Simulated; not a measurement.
CH$_{4}$OZn: geometry relaxation

CH$_{4}$OZn, computed with RKS PBE0-D4/def2-TZVP.

Figures and captions count atoms from 1; the log counts them from 0 in places.

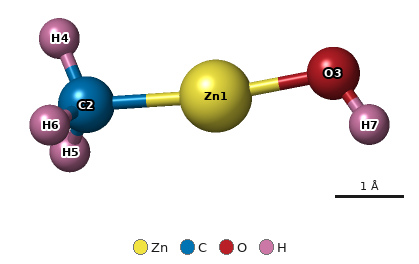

*The structure as given in the input (ball-and-stick view, seen at a tilt; atoms are numbered from 1 in the order of the input). Sticks mark near contacts.*

The input
```yaml
crystal:
  periodic: [false, false, false]
  atoms:
    - {symbol: Zn, position_ang: [0.222945, -0.849813, -0.364813]}
    - {symbol: C, position_ang: [0.509713, 0.251033, 1.197798]}
    - {symbol: O, position_ang: [0.088894, -2.017570, -1.699540]}
    - {symbol: H, position_ang: [1.145365, -0.273515, 1.914453]}
    - {symbol: H, position_ang: [1.019115, 1.188168, 0.952266]}
    - {symbol: H, position_ang: [-0.426729, 0.480232, 1.715899]}
    - {symbol: H, position_ang: [-0.444876, -1.727859, -2.441070]}
basis:
  gaussian: {orbitals: def2-TZVP}
hamiltonian: {xc: pbe0, dispersion: d4}
relax: {f_tol: 0.005, max_steps: 200}
```

Hardware: 8 threads of Oxide Virtual Turin-like, 27 GiB of memory available, shared host.

Launch command:
```bash
dft run in.yaml --threads 8 --pin off --events-out ev --progress --plain --max-ram 19148MiB
```

Log
```
Functional definition: PBE0
  name "PBE0"
  cite "Adamo & Barone, J. Chem. Phys. 110, 6158 (1999) doi:10.1063/1.478522"
  cite "Perdew, Burke & Ernzerhof, Phys. Rev. Lett. 77, 3865 (1996) doi:10.1103/PhysRevLett.77.3865"
  parent pbe
  parameter a = 0.25
  parameter kappa = 0.804
  parameter beta = 0.06672455060314922
  exchange = (1 - a)*pbe_x(kappa = kappa, mu = beta*pi^2/3) + a*exact_x
  correlation = pbe_c(beta = beta)
1048 factors; their error is unknown
mean field evaluation 1: about -51548.2729 eV, gradient 8.4e1 eV
mean field evaluation 2: about -51515.1215 eV, gradient 1.6e2 eV
mean field evaluation 4: about -51560.2897 eV, gradient 1.0e1 eV
mean field evaluation 8: about -51560.4983 eV, gradient 1.3e-1 eV
mean field evaluation 16: about -51560.5807 eV, gradient 6.1e-5 eV
mean field -51560.58068167 eV, -1894.8163910346 hartree, gradient 6.1e-5 eV, S^2 0.000000; 0 other end points of the search recorded, 0 dependent functions left out
the calculation of the forces begins
reference -51560.58071348 eV, -1894.8163922036 hartree; 24, 24 occupied and 110, 110 virtual orbitals, 1048 factors
relax step   1: F+E_penalty+E_count = -51560.64805609 eV  Δ(F+E_penalty+E_count) = +0.000e0 eV  max|allowed force component| = 3.089e-1 eV/Å  Δτ_max = 0.0000 Å  (26 SCF iters, accepted)
these checks for a lower state are left out or cut short: starts, cluster_reference, orbital_swaps, neighbouring_geometries, increment
1048 factors; their error is unknown
mean field -51560.58852629 eV, -1894.8166793191 hartree, gradient 1.3e-5 eV, S^2 0.000000; 0 other end points of the search recorded, 0 dependent functions left out
the calculation of the forces begins
reference -51560.58855817 eV, -1894.8166804907 hartree; 24, 24 occupied and 110, 110 virtual orbitals, 1048 factors
relax step   2: F+E_penalty+E_count = -51560.65598547 eV  Δ(F+E_penalty+E_count) = -7.929e-3 eV  max|allowed force component| = 1.041e-1 eV/Å  Δτ_max = 0.0303 Å  (30 SCF iters, accepted)
these checks for a lower state are left out or cut short: starts, cluster_reference, orbital_swaps, neighbouring_geometries, increment
1048 factors; their error is unknown
mean field -51560.58992986 eV, -1894.8167308993 hartree, gradient 1.3e-5 eV, S^2 0.000000; 0 other end points of the search recorded, 0 dependent functions left out
the calculation of the forces begins
reference -51560.58996178 eV, -1894.8167320725 hartree; 24, 24 occupied and 110, 110 virtual orbitals, 1048 factors
relax step   3: F+E_penalty+E_count = -51560.65743254 eV  Δ(F+E_penalty+E_count) = -1.447e-3 eV  max|allowed force component| = 3.793e-2 eV/Å  Δτ_max = 0.0211 Å  (30 SCF iters, accepted)
these checks for a lower state are left out or cut short: starts, cluster_reference, orbital_swaps, neighbouring_geometries, increment
1048 factors; their error is unknown
mean field evaluation 32: about -51560.5060 eV, gradient 7.0e-1 eV
mean field -51560.58986424 eV, -1894.8167284877 hartree, gradient 1.3e-5 eV, S^2 0.000000; 0 other end points of the search recorded, 0 dependent functions left out
the calculation of the forces begins
reference -51560.58989618 eV, -1894.8167296617 hartree; 24, 24 occupied and 110, 110 virtual orbitals, 1048 factors
relax step   4: F+E_penalty+E_count = -51560.65739917 eV  Δ(F+E_penalty+E_count) = +3.337e-5 eV  max|allowed force component| = 7.778e-2 eV/Å  Δτ_max = 0.0093 Å  (31 SCF iters, rejected (line search))
these checks for a lower state are left out or cut short: starts, cluster_reference, orbital_swaps, neighbouring_geometries, increment
1048 factors; their error is unknown
mean field -51560.59004552 eV, -1894.8167351498 hartree, gradient 1.2e-5 eV, S^2 0.000000; 0 other end points of the search recorded, 0 dependent functions left out
the calculation of the forces begins
reference -51560.59007746 eV, -1894.8167363234 hartree; 24, 24 occupied and 110, 110 virtual orbitals, 1048 factors
relax step   5: F+E_penalty+E_count = -51560.65755571 eV  Δ(F+E_penalty+E_count) = -1.232e-4 eV  max|allowed force component| = 3.663e-3 eV/Å  Δτ_max = 0.0045 Å  (32 SCF iters, accepted)
1048 factors; their error is unknown
mean field evaluation 64: about -51560.5900 eV, gradient 6.2e-5 eV
```

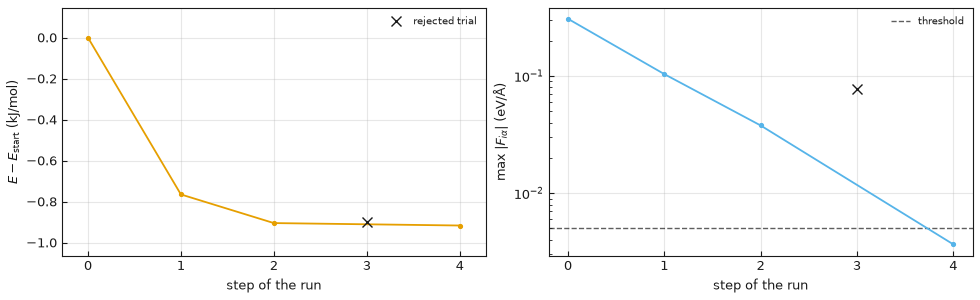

*Progress of the relaxation, step by step (the first geometry is step 0 here and step 1 in the log).*

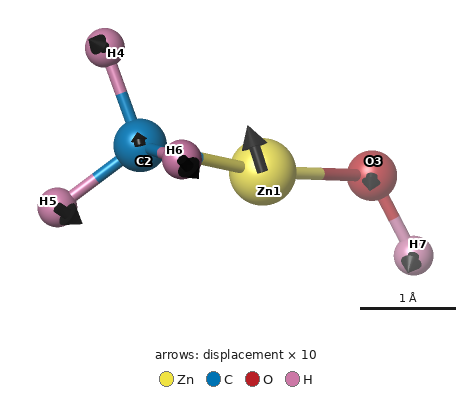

*The starting structure with the displacements as black arrows, magnified 10 times (ball-and-stick view, seen at a tilt). The two geometries are laid on each other by the best rigid fit.*

Zn1 moves most after the best rigid fit: 0.052 Å. By element the largest moves are Zn 0.052 Å, H 0.035 Å, O 0.019 Å, C 0.015 Å. Among the contacts that change: Zn1–C2 1.933 → 1.920 Å. Among the angles that change: C2–Zn1–O3 172.7° → 176.0°. The energy falls by 0.92 kJ/mol in 4 geometry steps. Largest force component: 0.31 eV/Å at the start, 0.0037 eV/Å at the end. The line search rejected the trial step at point 3 (counted from 0) and went back. (Atoms are counted from 1 in the order of the input.)

```
mean field -51560.59004552 eV, -1894.8167351498 hartree, gradient 4.4e-5 eV, S^2 0.000000; 1 other end points of the search recorded, 0 dependent functions left out
the calculation of the forces begins
reference -51560.59007746 eV, -1894.8167363233 hartree; 24, 24 occupied and 110, 110 virtual orbitals, 1048 factors
Total energy: -51560.65758765 eV, -1894.8192172771 hartree
Atom 0 at     0.253306    -0.877056    -0.332231 Å, force    -0.000211    -0.000154    -0.000528 eV/Å
Atom 1 at     0.518280     0.241668     1.205358 Å, force     0.000548    -0.001530    -0.000372 eV/Å
Atom 2 at     0.079635    -2.000774    -1.701673 Å, force    -0.002380     0.003663    -0.001117 eV/Å
Atom 3 at     1.152340    -0.263470     1.937099 Å, force     0.000667     0.000592     0.001804 eV/Å
Atom 4 at     1.001231     1.179280     0.923263 Å, force     0.000288     0.000435    -0.000420 eV/Å
Atom 5 at    -0.435313     0.475974     1.682535 Å, force    -0.000661    -0.000030     0.000080 eV/Å
Atom 6 at    -0.455051    -1.704946    -2.439358 Å, force     0.001750    -0.002977     0.000553 eV/Å
Dipole moment:    -0.126146     0.351337     0.086738 e Å
```

Trajectory as extended XYZ (Å, eV, eV/Å), 5 frames, from step=1 to step=5
```
7
Properties=species:S:1:pos:R:3:forces:R:3 step=1 energy=-51560.64806
Zn    0.2229   -0.8498   -0.3648    0.1247   0.0788   0.3089
C     0.5097    0.2510    1.1978   -0.0002   0.0339   0.0258
O     0.0889   -2.0176   -1.6995   -0.0730   0.0742  -0.0696
H     1.1454   -0.2735    1.9145    0.0354  -0.1126  -0.0348
H     1.0191    1.1882    0.9523   -0.1334  -0.0488  -0.0517
H    -0.4267    0.4802    1.7159    0.0372   0.0351  -0.1400
H    -0.4449   -1.7279   -2.4411    0.0094  -0.0606  -0.0384
7
Properties=species:S:1:pos:R:3:forces:R:3 step=2 energy=-51560.65598
Zn    0.2406   -0.8647   -0.3451    0.0470   0.0160   0.1041
C     0.5143    0.2465    1.2024    0.0048  -0.0003   0.0066
O     0.0852   -2.0101   -1.6996   -0.0431   0.0608  -0.0254
H     1.1503   -0.2745    1.9229   -0.0114   0.0019  -0.0193
H     1.0066    1.1850    0.9353   -0.0349  -0.0340  -0.0124
H    -0.4324    0.4805    1.6957    0.0238  -0.0049  -0.0430
H    -0.4502   -1.7121   -2.4367    0.0137  -0.0396  -0.0107
7
Properties=species:S:1:pos:R:3:forces:R:3 step=3 energy=-51560.65743
Zn    0.2528   -0.8766   -0.3327    0.0039  -0.0234  -0.0143
C     0.5178    0.2421    1.2049    0.0046  -0.0086   0.0007
O     0.0811   -2.0037   -1.7016   -0.0122   0.0379   0.0121
H     1.1523   -0.2654    1.9352   -0.0071   0.0118  -0.0026
H     1.0008    1.1796    0.9231    0.0046   0.0009   0.0011
H    -0.4355    0.4764    1.6822   -0.0013  -0.0019   0.0042
H    -0.4549   -1.7017   -2.4362    0.0076  -0.0168  -0.0012
7
Properties=species:S:1:pos:R:3:forces:R:3 step=4 energy=-51560.65740 accepted=F
Zn    0.2523   -0.8759   -0.3330    0.0039   0.0541   0.0575
C     0.5184    0.2421    1.2060   -0.0017  -0.0163  -0.0184
O     0.0790   -1.9974   -1.6998   -0.0201  -0.0430  -0.0778
H     1.1525   -0.2645    1.9364    0.0029   0.0012   0.0066
H     1.0016    1.1794    0.9240    0.0024   0.0050   0.0003
H    -0.4350    0.4761    1.6833   -0.0038   0.0019   0.0036
H    -0.4544   -1.7091   -2.4419    0.0163  -0.0029   0.0282
7
Properties=species:S:1:pos:R:3:forces:R:3 step=5 energy=-51560.65756
Zn    0.2533   -0.8771   -0.3322   -0.0002  -0.0002  -0.0005
C     0.5183    0.2417    1.2054    0.0005  -0.0015  -0.0004
O     0.0796   -2.0008   -1.7017   -0.0024   0.0037  -0.0011
H     1.1523   -0.2635    1.9371    0.0007   0.0006   0.0018
H     1.0012    1.1793    0.9233    0.0003   0.0004  -0.0004
H    -0.4353    0.4760    1.6825   -0.0007   0.0000   0.0001
H    -0.4551   -1.7049   -2.4394    0.0018  -0.0030   0.0006
```

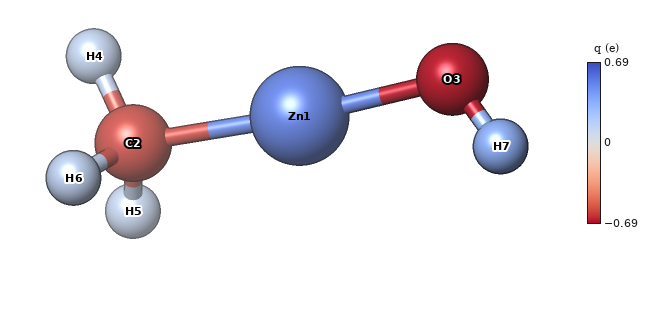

*Mulliken charges, as the colour of each atom (ball-and-stick view, seen at a tilt; atoms are numbered from 1 in the order of the input; Mulliken charges depend strongly on the basis).*

By element: Zn +0.51, C −0.58, O −0.66 and H +0.14 to +0.31 e.

Summary

| quantity | value |
| --- | --- |
| outcome | converged |
| total energy | −51560.6576 eV |
| mean-field energy | −51560.5901 eV |
| dispersion energy | −0.0675 eV |
| SCF solution under orbital rotations | stable |
| largest force (length of the vector) at the end | 0.005 eV/Å |
| dipole moment | 1.84 D |
| wall time | 8 s (CPU time 36 s) |
| peak memory | 0.51 GiB |
